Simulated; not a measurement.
# Charge states of V_Ga–H in GaN

A Ga vacancy with one hydrogen atom (V_Ga–H) in GaN (P6₃mc), in a supercell of 72 atoms, by r²SCAN. Formation energies are given with chemical potentials of the pure elements. For Ga that is the Ga-rich limit. Other conditions shift all charge states alike, by an amount that depends on the compounds of H too. The solid line is the lowest formation energy, dotted lines continue each charge state, and the slope is the charge.

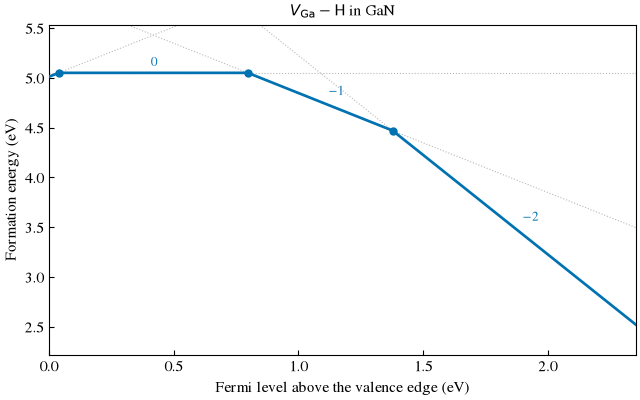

From the valence edge to the conduction edge the lowest charge state goes +1 → 0 → −1 → −2. The transition levels are ε(+1/0) = 0.04 eV, ε(0/−1) = 0.80 eV and ε(−1/−2) = 1.38 eV above the valence edge. ε(+1/0) lies so close to a band edge that a cell of 72 atoms can't tell it from a shallow level.

Charge states from +1 to −2 were run. Charged states carry corrections for the periodic images and the potential's zero, of up to 1.39 eV. The gap is 2.35 eV in r²SCAN, as a rule still less than the measured one. The chemical potential of H is that of the pure element; where a compound with the host's elements holds it more firmly, the true limit is lower, which raises all these energies alike and leaves the levels alone.

Values given without a source come from calculations.

Wall times in the study that this comes from, which may hold more runs than are used here, on shared hosts:

| run | level | formula | atoms | charge | k-mesh | cutoff | hardware | runs | wall time |
| --- | --- | --- | --- | --- | --- | --- | --- | --- | --- |
| cell relaxation | r2SCAN | GaN | 4 | 0 | 10×10×6 | 500 eV | 1 × NVIDIA GB200 (shared by up to 2 runs) with 32 threads of Arm Neoverse V2 | 1 | 3.4 s |
| relaxation of atoms | r2SCAN | GaN | 72 | 0 | 1×1×1 | 500 eV | 1 × NVIDIA GB200 (shared by up to 2 runs) with 32 threads of Arm Neoverse V2 | 2 | 2.8 to 3.9 s each |
| SCF | r2SCAN | GaN | 4 | 0 | 10×10×6 | 500 eV | 1 × NVIDIA GB200 (shared by up to 2 runs) with 32 threads of Arm Neoverse V2 | 1 | 1.2 s |
| SCF | r2SCAN | GaN | 72 | 0 | 1×1×1 | 500 eV | 1 × NVIDIA GB200 (shared by up to 2 runs) with 32 threads of Arm Neoverse V2 | 2 | 1.9 s each |
| relaxation of atoms | r2SCAN | Ga35HN36 | 72 | -2 to 0 | 1×1×1 | 500 eV | 1 × NVIDIA GB200 (shared by up to 2 runs) with 32 threads of Arm Neoverse V2 | 2 | 9 to 9.9 s each |
| relaxation of atoms | r2SCAN, spin-polarised | Ga35HN36 | 72 | -2 to +1 | 1×1×1 | 500 eV | 1 × NVIDIA GB200 (shared by up to 2 runs) with 32 threads of Arm Neoverse V2 | 4 | 11 to 19 s each |
| relaxation of atoms | r2SCAN | GaN | 4 | 0 | 3×3×2 | 500 eV | 1 × NVIDIA GB200 (shared by up to 2 runs) with 32 threads of Arm Neoverse V2 | 1 | 1.9 s |
| SCF, from a saved state | r2SCAN | Ga35HN36 | 72 | -2 to 0 | 2×2×2 | 500 eV | 1 × NVIDIA GB200 (shared by up to 2 runs) with 32 threads of Arm Neoverse V2 | 2 | 3.5 to 3.8 s each |
| SCF and fields at the nuclei, from a saved state | r2SCAN, spin-polarised | Ga35HN36 | 72 | -2 to +1 | 2×2×2 | 500 eV | 1 × NVIDIA GB200 (shared by up to 2 runs) with 32 threads of Arm Neoverse V2 | 4 | 9 to 9.8 s each |
| SCF and bands | r2SCAN | GaN | 4 | 0 | 6×6×4 | 500 eV | 1 × NVIDIA GB200 (shared by up to 2 runs) with 32 threads of Arm Neoverse V2 | 1 | 1.9 s |
| place-levels (post-processing) | r2SCAN | Ga35HN36 | 72 | 0 | – | – | 32 threads of Arm Neoverse V2 | 1 | 0.37 s |

Each time is that of one step. Some steps read the files of earlier runs, which need not all be listed here.
